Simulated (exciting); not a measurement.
Consider RaF2, space group Fm-3m.

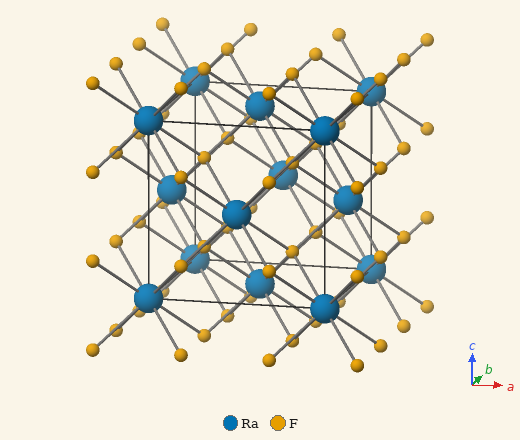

The structure (radium blue, fluorine orange). Some periodic images of atoms are drawn too.

```
Ra F
1.0
     0.00000    3.18400    3.18400
     3.18400    0.00000    3.18400
     3.18400    3.18400    0.00000
Ra F
1 2
Direct
  0.00000 0.00000 0.00000
  0.75000 0.75000 0.75000
  0.25000 0.25000 0.25000
```

Absorber: atom 2, with 4 Ra at 2.76 Å (tetrahedral, site symmetry -43m). Method: exciting, all-electron LAPW+lo, PBEsol, exchange and screened direct term (singlet BSE), 4×4×4 shifted k points, 24 conduction bands, |G+q| up to 3 bohr⁻¹, full RPA screening with nempty = 49, Lorentzian half width 0.45 eV.

The database entry behind the starting cell is an old determination (1936), so it need not match the best structure at ambient conditions.

**Question.** What does the F K spectrum look like, and is there a bound core exciton?

Bound core exciton? Yes on this mesh: the first bright state (over 5 % of the brightest) lies at -0.65 eV from the Kohn–Sham onset and at -0.95 eV from the lowest bare transition of its own mesh; weaker or dark states reach down to -1.06 eV. Maxima (height): -0.6 eV (1.00), 2.0 eV (0.76), 7.0 eV (0.18) and 14.0 eV (0.24).

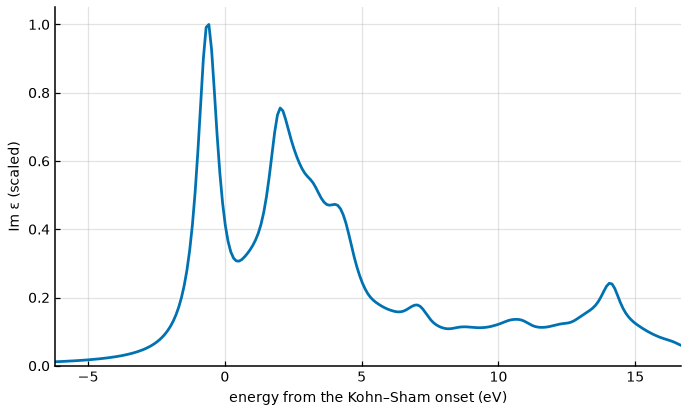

Energy from the Kohn–Sham onset, core level to the lowest empty state found on the meshes used; Im ε in relative units.

Binding energies aren't converged on 64 k points, and fine structure above the first lines is partly noise of the mesh. The kernel cutoff is low for a compact core orbital, so the effect of exchange is a lower bound. The zero comes from the unshifted 4×4×4 ground-state mesh; it is exact only where the band minimum lies on that mesh. The structure is a published determination, not relaxed.

Measured cost of this study's runs, whether or not they are used above (exciting, PBEsol, LAPW, RaF2, 3 atoms, k-mesh 4×4×4), all on 2 MPI ranks of Arm Neoverse V2, shared host:

| run | empty bands | runs | wall time |
| --- | --- | --- | --- |
| SCF | – | 2 | 27 to 44 s each |
| core-level BSE | 24 | 1 | 14 min |

Each time is that of one step. Some steps read the files of earlier runs, which need not all be listed here.

[Banner, clock and machine lines of the logs are left out without a mark of their own.]

[Logs are printed without paths, hosts, clocks, repeated set-up lines and the standing remarks that a program may print on its own settings, such as how far it seeks lower states.]

[Hosts, paths, dates, database ids (printed as entryN), source tags and the programs' standing remarks are cut or masked in the printed files.]
